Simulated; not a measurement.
# Bands of RbNO₃ along high-symmetry lines, by element

RbNO₃, trigonal, space group R32 (No. 155), a = 6.160 Å and c = 9.259 Å. An LDA calculation by the program (a plane-wave cutoff of 420 eV and 6 × 6 × 6 k-points). The size of the dots shows how much of each state lies on each element, as shares of the weight projected on atoms.

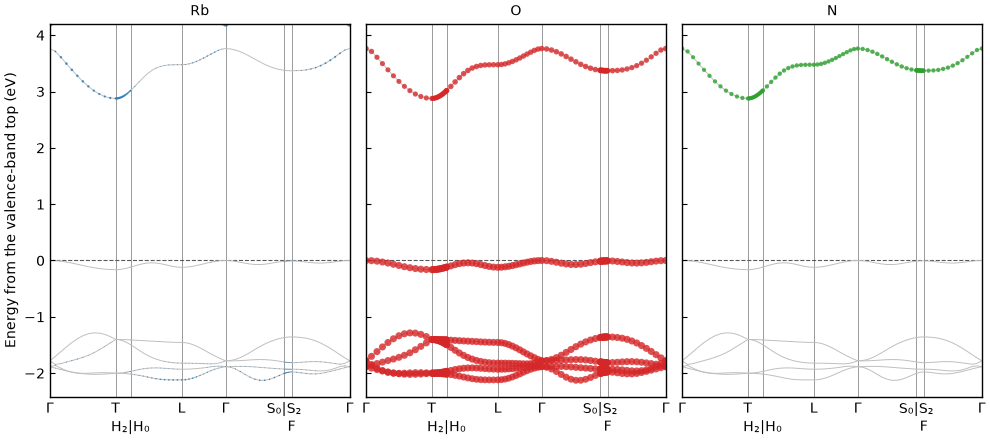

At the valence-band top, at Γ, nearly all of the weight lies on O. At the conduction-band bottom, at T, 53 % of the weight lies on O, 35 % on N and 11 % on Rb. Along this path the valence-band top lies at Γ and the conduction-band bottom at T. The gap between them is 2.88 eV and indirect; the smallest vertical gap is 3.04 eV, at T. Another maximum, at F, lies only 6 meV lower. LDA as a rule gives too small a gap, so the measured one is probably larger. The run says nothing on whether this crystal structure is the stable one.

Cost of the run (SCF, bands and DOS, LDA, RbNO3, 5 atoms, k-mesh 6×6×6, cutoff 420 eV, dense mesh 10×10×10): 22 s of wall time on 2 threads of Arm Neoverse V2, shared host.
